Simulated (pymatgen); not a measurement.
# SrLiPO₄ seen with X-rays and with neutrons

SrLiPO₄ (space group P6₃, No. 173), a = 5.084 Å and c = 8.441 Å (computed by DFT). The two patterns below are simulations from the same structure, for Mo Kα radiation (0.7107 Å) and neutrons of 1.594 Å (without magnetic scattering). The axis d doesn’t depend on the wavelength, so lines of the same planes stand at the same place.

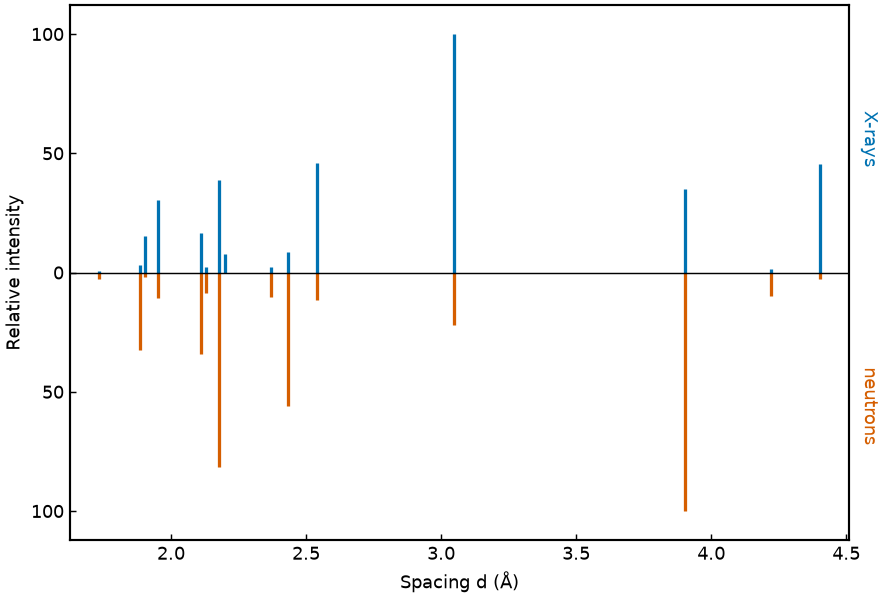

In the range that both cover, (102) (d = 3.047 Å) is the strongest line with X-rays and (101) (d = 3.904 Å) with neutrons. (101) goes from 35 % with X-rays to 100 % with neutrons. (102) goes from 100 % with X-rays to 22 % with neutrons. X-rays scatter from electrons, so Sr with 38 of them outweighs Li with 3, and the atoms' scattering falls off towards small d. Neutrons scatter from nuclei, without such a fall-off, and with scattering lengths that have nothing to do with the number of electrons: 7.0 fm for Sr, 5.1 fm for P, 5.8 fm for O and −1.9 fm for Li. The negative sign of Li means a phase opposite to that of the other nuclei. The X-ray pattern was computed with B factors of 0.5 to 0.9 Å², the neutron pattern with B factors of 1.1 to 1.9 Å². Both patterns are scaled to their strongest line in the range shown; lines under about 0.5 % are missing. Whether SrLiPO₄ takes this structure at room conditions isn't tested here.

Run times and hardware (pymatgen, SrLiPO4), all on 1 thread of Arm Neoverse V2, shared host:

| run | wall time |
| --- | --- |
| X-ray powder pattern | 1.2 s |
| neutron powder pattern | 1.2 s |
